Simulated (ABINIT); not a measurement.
# Band structure of RbCl

RbCl (space group Pm3̄m, No. 221), with a = 3.936 Å. The plot shows bands computed with LDA in ABINIT (a plane-wave cutoff of 653 eV). Dots are the computed points. Zero is the top of the valence band.

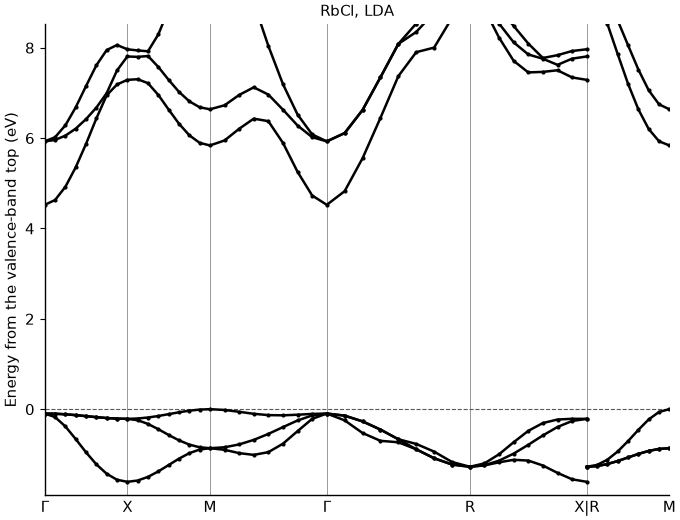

**Where on the path is the highest filled state?** At M.

**Where is the bottom of the conduction band?** At Γ.

**Is the gap on this path direct, and how large is it?** Indirect, 4.52 eV; the smallest vertical gap is 4.62 eV.

Gaps from LDA tend to fall short of measured ones, often by a third or more. RbCl normally takes another structure (Fm3̄m).

Measured cost of this study's runs, whether or not they are used above (ABINIT, LDA, RbCl, 2 atoms, cutoff 24 Ha), all on 1 thread of Arm Neoverse N1, shared host:

| run | k-mesh | wall time |
| --- | --- | --- |
| SCF | 6×6×6 | 25 s |
| bands | – | 39 s |

Each time is that of one step. Some steps read the files of earlier runs, which need not all be listed here.
